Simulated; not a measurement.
## Formation energy and levels of the vacancy V_P in BP (F-43m)

Charge states of V_P in BP (F-43m), set against the band edges. Model: a cell of 54 host atoms with 1 P taken out.

Program: an electronic-structure code. Level of theory: place-levels on r2SCAN runs: charge-transition levels and formation energies with image-charge correction and potential alignment at the atomic sites; PAW set soft_1. Results are calculated unless marked as measured.

### Step 1. The starting structure

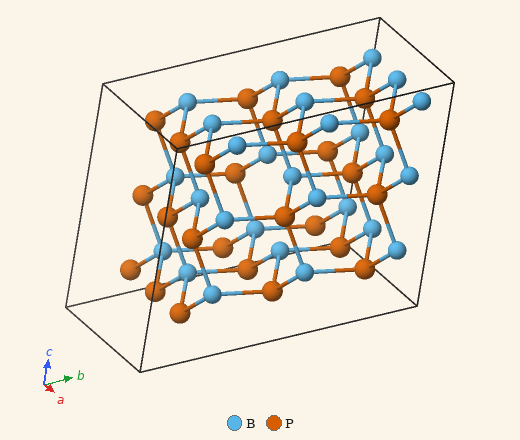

The cell as given, slightly off an axis (boron blue, phosphorus orange).

The cell holds 53 atoms: 27 B and 26 P. Its edges and angles: a = 9.623 Å, b = 9.623 Å, c = 9.623 Å, α = 60.0°, β = 60.0°, γ = 60.0°. It derives from BP (space group F-43m). Nearest the centre at fractional (0.250, 0.583, 0.583): B34 at 1.96 Å, B28 at 1.96 Å, B16 at 1.96 Å, B32 at 1.96 Å, P21 at 3.21 Å, P15 at 3.21 Å, P13 at 3.21 Å, P11 at 3.21 Å.

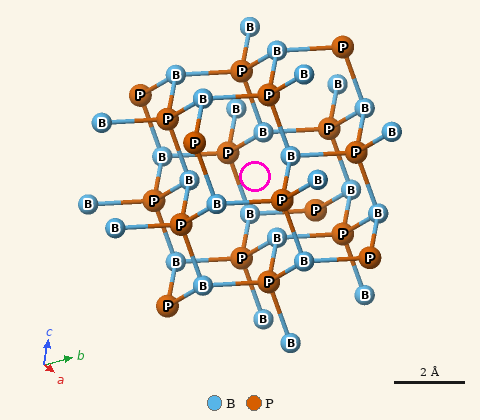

The atoms within 5 Å of the centre. A ring marks the centre wherever it is empty.

As a file:

```xyz
53
Lattice="0.0000 6.8046 6.8046 6.8046 0.0000 6.8046 6.8046 6.8046 0.0000" Properties=species:S:1:pos:R:3 pbc="T T T"
B     0.0000    0.0000    0.0000
P     3.4023    3.4023    3.4023
B     2.2682    2.2682    0.0000
P     5.6705    5.6705    3.4023
B     4.5364    4.5364    0.0000
P     7.9386    7.9386    3.4023
B     2.2682    0.0000    2.2682
P     5.6705    3.4023    5.6705
B     4.5364    2.2682    2.2682
B     6.8046    4.5364    2.2682
P    10.2068    7.9386    5.6705
B     4.5364    0.0000    4.5364
P     7.9386    3.4023    7.9386
B     6.8046    2.2682    4.5364
P    10.2068    5.6705    7.9386
B     9.0727    4.5364    4.5364
P    12.4750    7.9386    7.9386
B     0.0000    2.2682    2.2682
P     3.4023    5.6705    5.6705
B     2.2682    4.5364    2.2682
P     5.6705    7.9386    5.6705
B     4.5364    6.8046    2.2682
P     7.9386   10.2068    5.6705
B     2.2682    2.2682    4.5364
P     5.6705    5.6705    7.9386
B     4.5364    4.5364    4.5364
P     7.9386    7.9386    7.9386
B     6.8046    6.8046    4.5364
P    10.2068   10.2068    7.9386
B     4.5364    2.2682    6.8046
P     7.9386    5.6705   10.2068
B     6.8046    4.5364    6.8046
P    10.2068    7.9386   10.2068
B     9.0727    6.8046    6.8046
P    12.4750   10.2068   10.2068
B     0.0000    4.5364    4.5364
P     3.4023    7.9386    7.9386
B     2.2682    6.8046    4.5364
P     5.6705   10.2068    7.9386
B     4.5364    9.0727    4.5364
P     7.9386   12.4750    7.9386
B     2.2682    4.5364    6.8046
P     5.6705    7.9386   10.2068
B     4.5364    6.8046    6.8046
P     7.9386   10.2068   10.2068
B     6.8046    9.0727    6.8046
P    10.2068   12.4750   10.2068
B     4.5364    4.5364    9.0727
P     7.9386    7.9386   12.4750
B     6.8046    6.8046    9.0727
P    10.2068   10.2068   12.4750
B     9.0727    9.0727    9.0727
P    12.4750   12.4750   12.4750
```

Screening for the image-charge correction: ε∞ = 9.31, ε0 = 9.42, computed on the host (DFPT, PBEsol, on the r2SCAN cell), and a cell off the functional's own equilibrium shifts the ionic part.

The cell's shortest repeat is 9.6 Å.

### Step 2. Charge states

A transition level is the Fermi level at which two charge states cost the same, so each charge needs its own total energy, at its own relaxed structure.

Random displacements of about 0.05 Å break the site symmetry at the start, so that the relaxation can reach a distorted minimum if there is one. Forces are taken on a 2×2×2 shifted mesh. The cell holds 1 electron more than the neutral one, with a uniform background that keeps it neutral on the whole.

The sampling was tested on the host first: at the k-points planned (1x1x1 shifted 0.25 0.25 0.25) its energy lies 0.152 eV an atom from the dense-mesh value, so the final energies take a denser sampling.

One state's input; the others differ in charge, spin, start and seed, and in occupations where the table says so.

Contents of qm1.relax/input.yaml:

```yaml
crystal:
  lattice:
    - [0.0, 2.26818541, 2.26818541]
    - [2.26818541, 0.0, 2.26818541]
    - [2.26818541, 2.26818541, 0.0]
  atoms:
    - { symbol: B, position: [0.0, 0.0, 0.0] }
    - { symbol: P, position: [0.75, 0.75, 0.75] }
  supercell: [3, 3, 3]
  defects: [{ vacancy: 9 }]
total_charge: -1
basis:
  ecutwfc: 500
  xc_grid: 2
hamiltonian:
  xc: r2scan
  pseudopotentials: { kind: paw, paw: { folder: soft_1 } }
kpoints:
  mp_grid: { grid: [2, 2, 2], shift: [0.5, 0.5, 0.5] }
scf:
  occupations: { method: fixed }
  max_iter: 60
output:
  forces: true
  charged_corrections: { epsilon: 9.31, static_epsilon: 9.42 }
relax:
  f_tol: 0.02
  max_steps: 80
  random_displacement: { amplitude: 0.05, seed: 3613 }
checkpoint:
  write: "../qm1.relax.run"
  compress: false
  write_wavefunctions: true
  write_every: 100000
```

The run is started by

```
$ dft run input.yaml --threads 4 --pin off --max-ram 7536MiB --backend cpu --events-out ev --progress --plain --runs-dir out
```

The run of this state that the levels use, under r2SCAN:

Contents of qm1.point/input.yaml:

```yaml
crystal:
  checkpoint: "../qm1.relax.run"
  host: checkpoint
total_charge: -1
basis:
  ecutwfc: 500
  xc_grid: 2
hamiltonian:
  xc: r2scan
  pseudopotentials: { kind: paw, paw: { folder: soft_1 } }
kpoints:
  mp_grid: { grid: [2, 2, 2], shift: [0.5, 0.5, 0.5] }
scf:
  occupations: { method: fixed }
  max_iter: 60
output:
  forces: true
  eigenvalues: true
  charged_corrections:
    epsilon: 9.31
    static_epsilon: 9.42
    defect_position: [0.25, 0.583333, 0.583333]
  eigenstates: { localisation: true }
  populations: true
  band_densities: [{ bands: [v1, v1] }, { bands: [c1, c1] }]
  write_density: true
  write_potential: true
  volumetric_format: npy
  elf: true
checkpoint:
  read: "../qm1.relax.run"
  write: "../qm1.point.run"
  compress: false
  write_wavefunctions: false
  write_every: 100000
```

Relaxations under r2SCAN at a 2×2×2 shifted mesh; times on 4 threads of Intel Xeon Platinum 8259CL at 2.50GHz (Skylake/Cascade Lake), shared host:

```tsv
charge	moment (μB)	occupations	outcome	steps	largest displacement against the far atoms (Å)	time
−1	0	fixed	converged	7	0.19	3.3 min
0	1	fixed	converged	5	0.16	5.7 min
+1	0	fixed	converged	5	0.19	2.3 min
+2	1	fixed	converged	6	0.29	6.2 min
+3	0	fixed	converged	14	0.35	5.2 min
−1	2	fixed	converged	6	0.14	6.8 min
+3	2	fixed	converged	6	0.28	6.2 min
```

Single points under r2SCAN at a 2×2×2 shifted mesh; times on 4 threads of Intel Xeon Platinum 8259CL at 2.50GHz (Skylake/Cascade Lake), shared host:

```tsv
charge	moment (μB)	occupations	outcome	time
−1	0	fixed	converged	28 s
0	1	fixed	converged	53 s
+1	0	fixed	converged	20 s
+2	1	fixed	converged	46 s
+3	0	fixed	converged	19 s
−1	2	fixed	converged	49 s
+3	2	fixed	converged	58 s
```

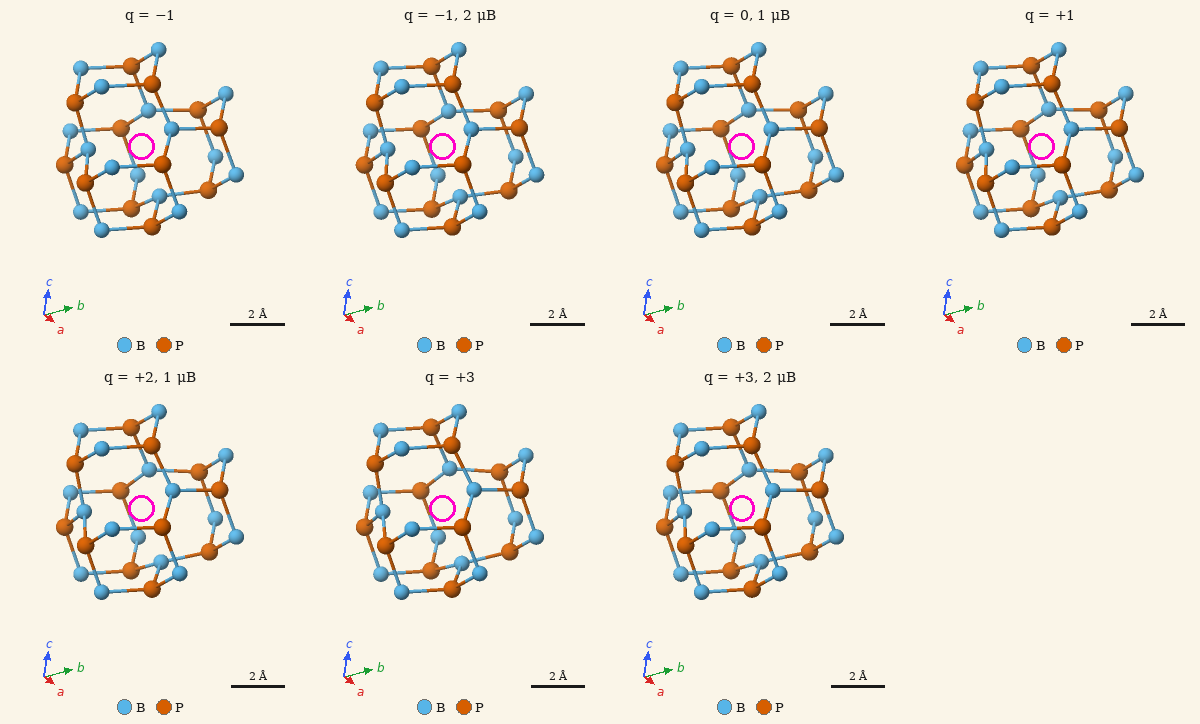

The structures near the centre after relaxation with r2SCAN, by charge. A ring marks the centre wherever it is empty.

Distances (Å) from the ideal centre to the nearest atoms after relaxation with r2SCAN:

```tsv
charge	moment (μB)	1.	2.	3.	4.	5.	6.
−1	0	B 2.08	B 2.08	B 2.09	B 2.14	P 3.17	P 3.17
−1	2	B 2.04	B 2.10	B 2.10	B 2.12	P 3.17	P 3.17
0	1	B 2.10	B 2.11	B 2.11	B 2.13	P 3.18	P 3.18
+1	0	B 2.14	B 2.15	B 2.16	B 2.16	P 3.19	P 3.19
+2	1	B 2.23	B 2.24	B 2.24	B 2.25	P 3.20	P 3.20
+3	0	B 2.31	B 2.31	B 2.31	B 2.32	P 3.21	P 3.21
+3	2	B 2.23	B 2.24	B 2.24	B 2.25	P 3.20	P 3.20
```

### Step 3. Levels against the band edges, r2SCAN

A charged cell interacts with its images and the background, and its potential has another zero than the host's. place-levels removes the first by a point-charge model, screened by the static dielectric constant since the ions have relaxed around the charge, and the second by comparing potentials at atoms far from the defect.

The host is a run of the defect-free crystal in the same cutoffs, grids and k-points, so that basis and sampling errors cancel in part in the differences. The host is run in a cell of 2 atoms on a matching mesh. Its band edges are searched through the zone by a band path, so the gap is smaller than, or equal to, that on the mesh. Chemical potentials are energies per atom of P (black phosphorus), run with the same functional and cutoff.

Contents of levels.point.yaml:

```yaml
host:
  run: host.point.run
states: [qm1.point.run, q0_M1.point.run, qp1.point.run, qp2_M1.point.run, qp3.point.run, qm1_M2.point.run, qp3_M2.point.run]
geometry_from:
  qm1.point.run: qm1.relax.run
  q0_M1.point.run: q0_M1.relax.run
  qp1.point.run: qp1.relax.run
  qp2_M1.point.run: qp2_M1.relax.run
  qp3.point.run: qp3.relax.run
  qm1_M2.point.run: qm1_M2.relax.run
  qp3_M2.point.run: qp3_M2.relax.run
  host.point.run: host.relax.run
chemical_potentials:
  P:
    energy: -759.166194
    dataset: "<sha256 of the dataset>"
epsilon: 9.31
static_epsilon: 9.42
vertical:
  - { from: qm1.point.run, to: qm1.point_neutral.run }
  - { from: qp1.point.run, to: qp1.point_neutral.run }
  - { from: qp2_M1.point.run, to: qp2_M1.point_neutral.run }
  - { from: qp3.point.run, to: qp3.point_neutral.run }
  - { from: qm1_M2.point.run, to: qm1_M2.point_neutral.run }
  - { from: qp3_M2.point.run, to: qp3_M2.point_neutral.run }
```

The run is started by

```
$ dft place-levels levels.point.yaml -- --threads 4 --pin off --max-ram 7536MiB
```

Numbers of over 12 decimals in the logs are rounded to 6 here.

The log of the run:

```text
[... repeated set-up lines and file paths are left out, and long positions are rounded to six places ...]
(+3/+2) 0.035 eV beneath the valence edge (-1.266 eV without the band-filling correction), in the valence band; not on the lower envelope
(+2/+1) 0.167 eV beneath the valence edge (-0.800 eV without the band-filling correction), in the valence band; not on the lower envelope
(+1/0) 0.601 eV above the valence edge, 0.807 eV under the conduction edge
(0/-1) 1.408 eV above the valence edge, in the conduction band
(+3/+1) 0.101 eV beneath the valence edge (-1.033 eV without the band-filling correction), in the valence band: charges between them are lowest nowhere
formation energy of charge +3: +5.367 eV with the Fermi level at the valence edge
formation energy of charge +2: +5.332 eV with the Fermi level at the valence edge
formation energy of charge +1: +5.165 eV with the Fermi level at the valence edge
formation energy of charge 0: +5.765 eV with the Fermi level at the valence edge
formation energy of charge -1: +7.173 eV with the Fermi level at the valence edge
vertical -1 to 0: no energy, since no alignment is typed
  the change from vertical[0].from (qm1.point.run) to vertical[0].to (qm1.point_neutral.run): by its potential at epsilon 9.31 it stands at 0.286 0.619 0.620, with an rms radius of about 2.3 Å (1.3 1.3 1.3 Å across the planes of the cell's vectors); [...]
vertical +1 to 0: no energy, since no alignment is typed
  the change from vertical[1].from (qp1.point.run) to vertical[1].to (qp1.point_neutral.run): by its potential at epsilon 9.31 it stands at 0.288 0.620 0.621, with an rms radius of about 2.2 Å (1.3 1.3 1.3 Å across the planes of the cell's vectors); [...]
vertical +2 to 0: no energy, since no alignment is typed
  the change from vertical[2].from (qp2_M1.point.run) to vertical[2].to (qp2_M1.point_neutral.run): by its potential at epsilon 9.31 it stands at 0.285 0.618 0.619, with an rms radius of about 2.4 Å (1.4 1.4 1.4 Å across the planes of the cell's vectors); [...]
vertical +3 to 0: no energy, since no alignment is typed
  the change from vertical[3].from (qp3.point.run) to vertical[3].to (qp3.point_neutral.run): by its potential at epsilon 9.31 it stands at 0.286 0.619 0.619, with an rms radius of about 2.5 Å (1.5 1.4 1.5 Å across the planes of the cell's vectors); [...]
vertical -1 to 0: no energy, since no alignment is typed
  the change from vertical[4].from (qm1_M2.point.run) to vertical[4].to (qm1_M2.point_neutral.run): by its potential at epsilon 9.31 it stands at 0.317 0.616 0.619, with an rms radius of about 2.3 Å (0.8 1.5 1.5 Å across the planes of the cell's vectors); [...]
vertical +3 to 0: no energy, since no alignment is typed
  the change from vertical[5].from (qp3_M2.point.run) to vertical[5].to (qp3_M2.point_neutral.run): by its potential at epsilon 9.31 it stands at 0.282 0.614 0.614, with an rms radius of about 3.2 Å (1.9 1.9 1.9 Å across the planes of the cell's vectors); [...]
  edges by r2scan, gap 1.407 eV; the host is sampled to repeats of 19.25 Å
  the defect's cells are sampled to repeats of 19.25 Å, like sampling
  charge +3: -24011.8817 eV with its correction of +0.453 eV, at epsilon 9.42, aligned at sites: -0.6215 eV, mean over 19 atomic sites at or beyond 4.81 Å from the defect at [0.2500, 0.5833, 0.5833], with +0.000000 for the charge's moments and without [...]
  charge +2: -24003.9183 eV with its correction of -0.081 eV, at epsilon 9.42, aligned at sites: -0.5553 eV, mean over 19 atomic sites at or beyond 4.81 Å from the defect at [0.2500, 0.5833, 0.5833], with +0.000000 for the charge's moments and without [...]
  charge +1: -23995.4892 eV with its correction of -0.229 eV, at epsilon 9.42, aligned at sites: -0.4861 eV, mean over 19 atomic sites at or beyond 4.81 Å from the defect at [0.2500, 0.5833, 0.5833], with +0.000000 for the charge's moments and without [...]
  charge 0: +0.000 eV for its dipole among its images, +0.000 omitted
  charge -1: -23975.0218 eV with its correction of +0.637 eV, at epsilon 9.42, aligned at sites: -0.3796 eV, mean over 19 atomic sites at or beyond 4.81 Å from the defect at [0.2500, 0.5833, 0.5833], with +0.000000 for the charge's moments and without [...]
  charge +3: states[6] (qp3_M2.point.run) stands 0.080 eV higher, with a moment of 2.00 μB against 0.00
  charge -1: states[5] (qm1_M2.point.run) stands 0.058 eV higher, with a moment of 2.00 μB against 0.00
  of states[4] (qp3.point.run): it parts from the run at its places by a charge that spreads by about 1.5 Å along one vector (1.4 Å or more is wide), by its potential at epsilon 9.31, taken for that of held ions (one typed too small widens it), where the cell [...]
  of states[3] (qp2_M1.point.run): it parts from the run at its places by a charge that spreads by about 1.4 Å along one vector (1.4 Å or more is wide), by its potential at epsilon 9.31, taken for that of held ions (one typed too small widens it), where the [...]
  of states[2] (qp1.point.run): its alignment with the host at atomic sites is doubtful: the mean over the far sites moves by -0.2239 eV from their farther parts to their nearer, more than 0.05 eV. [...]
  of states[1] (q0_M1.point.run): its alignment with the host at atomic sites is doubtful: the mean over the far sites moves by -0.1084 eV from their farther parts to their nearer, more than 0.05 eV. [...]
  of states[6] (qp3_M2.point.run): it parts from the run at its places by a charge that spreads by about 1.9 Å along one vector (1.4 Å or more is wide), by its potential at epsilon 9.31, taken for that of held ions (one typed too small widens it), where the [...]
  of states[5] (qm1_M2.point.run): it parts from the run at its places by a charge that spreads by about 1.5 Å along one vector (1.4 Å or more is wide), by its potential at epsilon 9.31, taken for that of held ions (one typed too small widens it), where the [...]
  of vertical[0].to (qm1.point_neutral.run): stability_check_not_made
  of vertical[1].to (qp1.point_neutral.run): stability_check_not_made
  of vertical[2].from (qp2_M1.point.run): stability_check_not_made; [...]
  of vertical[2].to (qp2_M1.point_neutral.run): stability_check_not_made
  of vertical[3].from (qp3.point.run): it parts from the run at its places by a charge that spreads by about 1.5 Å along one vector (1.4 Å or more is wide), by its potential at epsilon 9.31, taken for that of held ions (one typed too small widens it), where [...]
  of vertical[3].to (qp3.point_neutral.run): stability_check_not_made
  of vertical[4].from (qm1_M2.point.run): stability_check_not_made; [...]
  of vertical[4].to (qm1_M2.point_neutral.run): stability_check_not_made
  of vertical[5].from (qp3_M2.point.run): its moments are held at its close (magnetization.spin_locking), by a field of 0.082 eV a Bohr magneton, and its energy and levels are of the state that this holds: a run that lets them go can end lower; [...]
  of vertical[5].to (qp3_M2.point_neutral.run): stability_check_not_made
```

Run time: 1.2 s. Hardware: 4 threads of Intel Xeon Platinum 8259CL at 2.50GHz (Skylake/Cascade Lake), shared host.

Levels between the charges placed, in eV above the valence top:

```tsv
	gap (eV)	(+3/+2)	(+2/+1)	(+1/0)	(0/−1)
r2SCAN	1.41	-0.03	-0.17	0.60	1.41
```

Corrections by state:

```tsv
charge	moment (μB)	image terms and alignment (eV)	band filling (eV)	ε used	over the lowest of its charge, as the program ranks them, band filling apart (eV)
+3	0.0	0.453	-1.864	9.42	0.000
+2	1.0	-0.081	-0.633	9.42	0.000
+1	0.0	-0.229	-	9.42	0.000
0	1.0	0.000	-	-	0.000
−1	0.0	0.637	-	9.42	0.000
+3	2.0	0.267	-	9.42	0.080
−1	2.0	0.620	-	9.42	0.058
```

The charged structures listed were also run neutral, and place-levels reads from each pair, by the potential or the spins, how wide the charge is by which they differ; that can be the carrier of either run.

```tsv
charge	rms radius (Å)	spread where it is widest against the cell (Å)	wide from (Å)	reading
+3	2.5	1.47	1.36	wide
+2	2.4	1.41	1.36	wide
+1	2.2	1.25	1.36	narrow
−1	2.3	1.35	1.36	narrow
```

The neutral runs of these pairs need not share the spin of the lowest neutral state, and very wide values only mean spread over the cell.

From the program's caveats on the states, each cut to its opening words:

- charge +3, −1 (2 μB): it parts from the run at its places by a charge that spreads by about 1.5 Å along one vector (1.4 Å or more is wide), by its potential at epsilon 9.31, taken [...]
- charge +3: a band-filling correction moves a carrier to the host's band edge, which changes its energy by -1.864 eV
- charge +3: its alignment with the host at atomic sites is doubtful: the mean over the far sites moves by -0.2813 eV from their farther parts to their nearer, more than [...]
- charge +2 (1 μB): it parts from the run at its places by a charge that spreads by about 1.4 Å along one vector (1.4 Å or more is wide), by its potential at epsilon 9.31, taken [...]
- charge +2 (1 μB): a band-filling correction moves a carrier to the host's band edge, which changes its energy by -0.633 eV
- charge +2 (1 μB): its alignment with the host at atomic sites is doubtful: the mean over the far sites moves by -0.2511 eV from their farther parts to their nearer, more than [...]
- charge +2 (1 μB), 0 (1 μB), +3 (2 μB), −1 (2 μB): flagged: stability check not made
- charge +1: its alignment with the host at atomic sites is doubtful: the mean over the far sites moves by -0.2239 eV from their farther parts to their nearer, more than [...]
- charge 0 (1 μB): its alignment with the host at atomic sites is doubtful: the mean over the far sites moves by -0.1084 eV from their farther parts to their nearer, more than [...]
- charge +3 (2 μB): it parts from the run at its places by a charge that spreads by about 1.9 Å along one vector (1.4 Å or more is wide), by its potential at epsilon 9.31, taken [...]
- charge +3 (2 μB): its alignment with the host at atomic sites is doubtful: the mean over the far sites moves by -0.1503 eV from their farther parts to their nearer, more than [...]
- charge +3 (2 μB): its moments are held at its close (magnetization.spin_locking), by a field of 0.082 eV a Bohr magneton, and its energy and levels are of the state that this [...]

Chemical potentials of the elements' reference phases, run alike. Formation energy by charge state (elemental references; gap 1.41 eV):

```tsv
charge	at valence top (eV)	at conduction bottom (eV)	correction included (eV)
+3	5.37	9.59	-1.41
+2	5.33	8.15	-0.71
+1	5.16	6.57	-0.23
0	5.77	5.77	0.00
−1	7.17	5.77	0.64
```

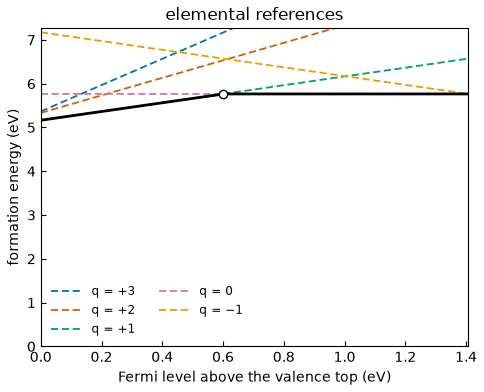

Formation energy against Fermi level; the thick line follows the lowest charge state and circles mark the transition levels.

### Step 4. Summary of results

| Quantity | Value |
| --- | --- |
| gap of the host | 1.41 eV (r2SCAN) |
| level (plus 3/plus 2) | 0.03 eV below the valence top, not a change between lowest states (-1.27 eV above the valence top without the band-filling term) |
| level (plus 2/plus 1) | 0.17 eV below the valence top, not a change between lowest states (-0.80 eV above the valence top without the band-filling term) |
| level (plus 1/0) | 0.60 eV above the valence top |
| level (0/minus 1) | 1.41 eV above the valence top, at the conduction bottom |
| lowest of the charges placed, just above the valence top (0.02 eV) | +1 |
| lowest of the charges placed, just below the conduction bottom (0.02 eV) | 0 |
| lowest formation energy at mid-gap of the charges run, elemental references | 5.77 eV |

In words: Of the charges placed (−1, 0, +1, +2 and +3), the lowest changes at 0.60 eV (+1/0) above the valence top, in a gap of 1.41 eV. (0/−1) lies 0.00 eV from a band edge, less than the doubt on such levels. States placed: +3 at 0 μB and 2 μB; +2 at 1 μB; +1 at 0 μB; 0 at 1 μB; −1 at 0 μB and 2 μB. Other spin states or structures, where not listed, weren't placed. The program finds carriers beyond a band edge of the host and adds a band-filling term at charge +2 (-0.63 eV) and +3 (-1.86 eV); steps to such a charge show no bound level, and a defect level inside a band would be read the same way. Levels were also placed, and are left out here, under PBEsol at 2x2x2 shifted 0.5 0.5 0.5, since its corrections are too large to trust. The program doubts the alignment of potentials for at least one state, a sign that the cell is small. What this leaves open: r2SCAN makes the gap too small and tends to spread out bound carriers.

[Logs are printed without paths, hosts, clocks, repeated set-up lines and the standing remarks that a program may print on its own settings, such as how far it seeks lower states.]

[Hosts, paths, dates, database ids (printed as entryN), source tags and the programs' standing remarks are cut or masked in the printed files.]

[Where a table of states has a column of steps, it counts the stored structures, which are thinned; the runs took as many ionic steps or more.]

[A defect's name tells the site on which it was built; relaxed atoms can leave that site.]

[For some hosts the program warned that the k-mesh of the response run may be too coarse for force constants and the static dielectric constant; such warnings are not shown here.]
